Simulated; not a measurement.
# Neighbours in MoP, shell by shell

MoP (space group P6̄m2, No. 187); a = 3.234 Å and c = 3.182 Å. This is the relaxed structure, by r²SCAN.

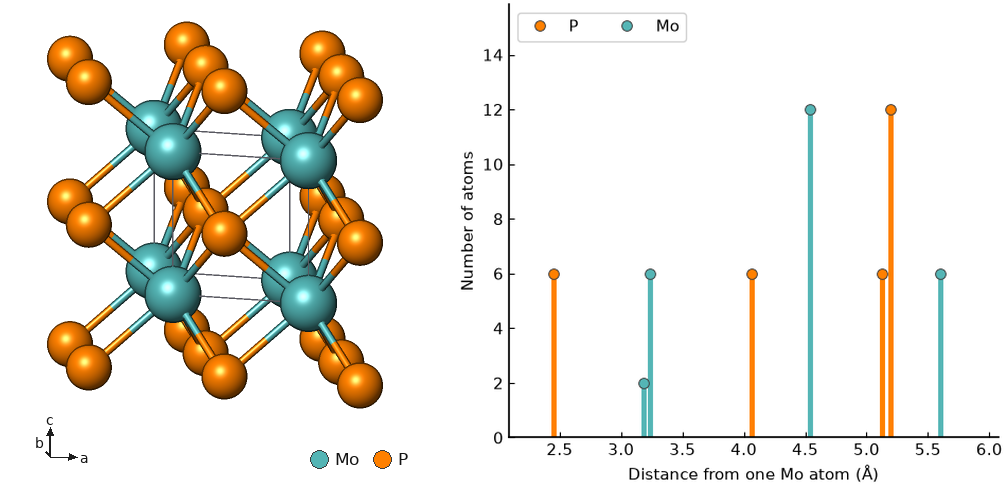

Counting outward from one Mo, the atoms come in shells: 6 P at 2.45 Å, 2 Mo at 3.18 Å, 6 Mo at 3.23 Å and 6 P at 4.06 Å. A pair distribution function has its peaks at these distances, each broadened by the atoms' motion. The nearest other Mo atoms lie 3.18 Å away, 1.30 times as far as the first shell.

| distance (Å) | element | atoms |
| --- | --- | --- |
| 2.453 | P | 6 |
| 3.182 | Mo | 2 |
| 3.234 | Mo | 6 |
| 4.060 | P | 6 |
| 4.537 | Mo | 12 |
| 5.126 | P | 6 |
| 5.191 | P | 12 |
| 5.602 | Mo | 6 |

Cost of the run (cell relaxation, r2SCAN, MoP, 2 atoms, k-mesh 18×18×16, cutoff 500 eV): 20 s of wall time on 4 threads of Intel Xeon 6975P-C (Granite Rapids), shared host.
